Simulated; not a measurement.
# Majority and minority states of CrO₂ monolayer

CrO₂ monolayer; a = 2.980 Å in the plane. An LDA+U calculation by the program (a plane-wave cutoff of 420 eV and 14 × 14 × 1 k-points). An effective U acts on Cr d (3.7 eV). Moments: O −0.2 μB and Cr 2.0 μB, where a minus sign marks those against the net moment; whether another order lies lower isn't shown here. The curves are smoothed (Gaussian, σ = 0.15 eV).

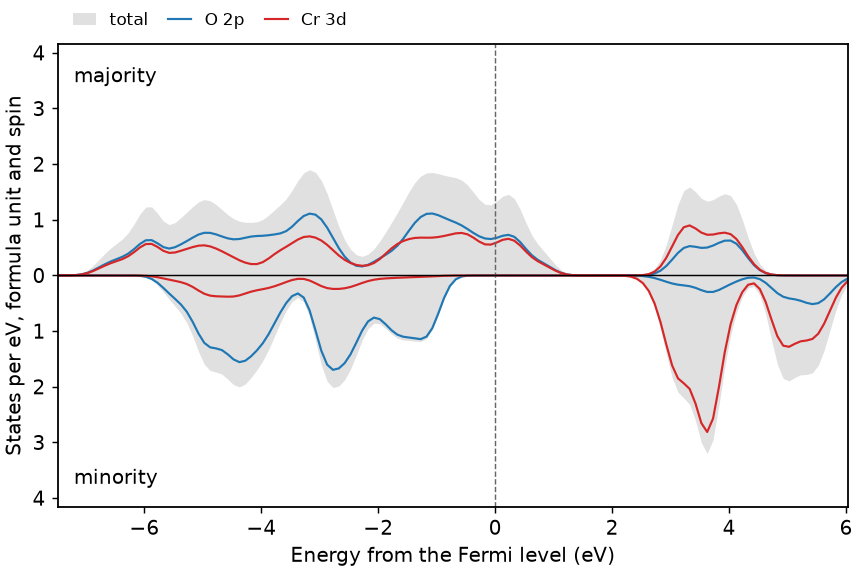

Filled majority states outnumber filled minority ones by 2.00 per formula unit: that is the net spin moment in μB. Only majority states cross the Fermi level; the other spin has a gap of about 3.2 eV there, so the calculation gives a half-metal. Averaged over filled and empty states, the Cr 3d states of the two spins are centred at −1.7 and 2.1 eV, an exchange splitting of 3.8 eV, to which U adds.

The run (SCF, states at listed k-points, fields at the nuclei and DOS, LDA+U, spin-polarised, CrO2, 3 atoms, k-mesh 14×14×1, cutoff 420 eV) took 3 min on 2 threads of Arm Neoverse N1, shared host.
